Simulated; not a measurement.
# Thermal expansion of KF

Carobbiite (KF), cubic, space group Fm3̄m (No. 225); a = 5.162 Å. Computed with LDA phonons in the quasi-harmonic approximation.

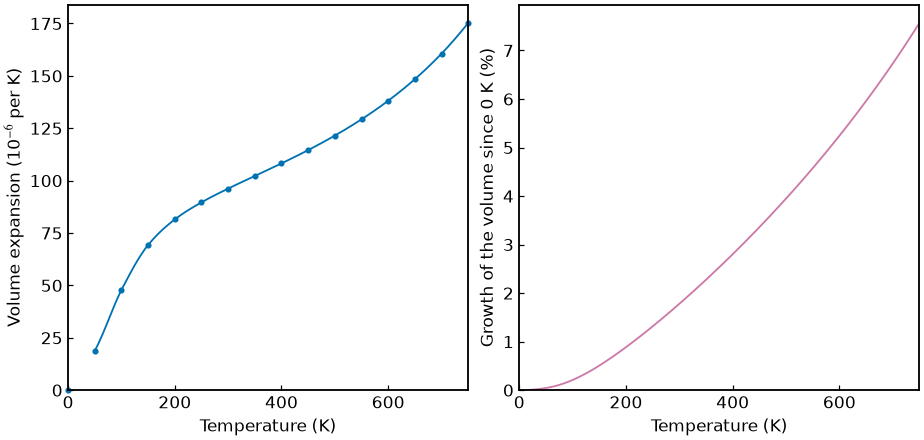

At 300 K the volume grows by 96.2 × 10⁻⁶ per kelvin, which is 32.1 × 10⁻⁶ for a length. From 0 to 750 K the volume grows by 7.57 % in all. The quasi-harmonic approximation behind this lets the phonons depend on the volume and on nothing else, which fails near melting.

Wall times in the study that this comes from, which may hold more runs than are used here (unnamed code, LDA, KF, 2 atoms), all on 4 threads of Arm Neoverse V1, shared host:

| run | k-mesh | cutoff | q-mesh | runs | wall time |
| --- | --- | --- | --- | --- | --- |
| SCF | 6×6×6 | 420 eV | – | 1 | 0.31 s |
| cell relaxation | 8×8×8 | 420 eV | – | 3 | 0.69 to 2.3 s each |
| DFPT phonons and thermal expansion | 8×8×8 | 487.2 eV | 2×2×2 | 1 | 1.8 min |
